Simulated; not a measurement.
# Magnetic order in a calculation of YCr₂Si₂

YCr₂Si₂ (space group I4/mmm, No. 139). Collinear spins, PBEsol. Red arrows stand for moments up, blue ones for moments down; the arrows' direction in space is only a way to draw them. Other atoms are drawn small. Thin lines mark a cell that repeats in the calculation.

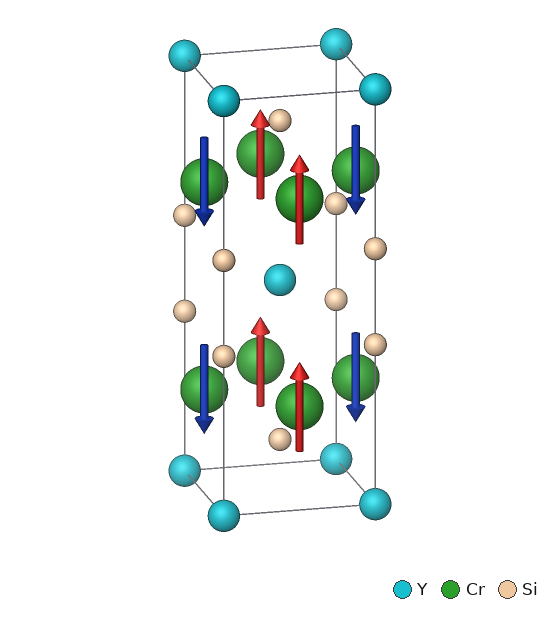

The Cr atoms carry 1.21 μB each, as the program attributes them to the atoms. Counted once each, as many moments point up as down, so the order is antiferromagnetic; the picture shows some atoms more than once. Seen from any one Cr atom, all four Cr at 2.73 Å are antiparallel; all four Cr at 3.85 Å are parallel; both Cr at 5.35 Å are parallel. One run doesn't tell whether another order has a lower energy.

Cost of the run (SCF, PBEsol, spin-polarised, YCr2Si2, 10 atoms, k-mesh 7×14×14, cutoff 420 eV): 84 s of wall time on 4 threads of Arm Neoverse V1, shared host.
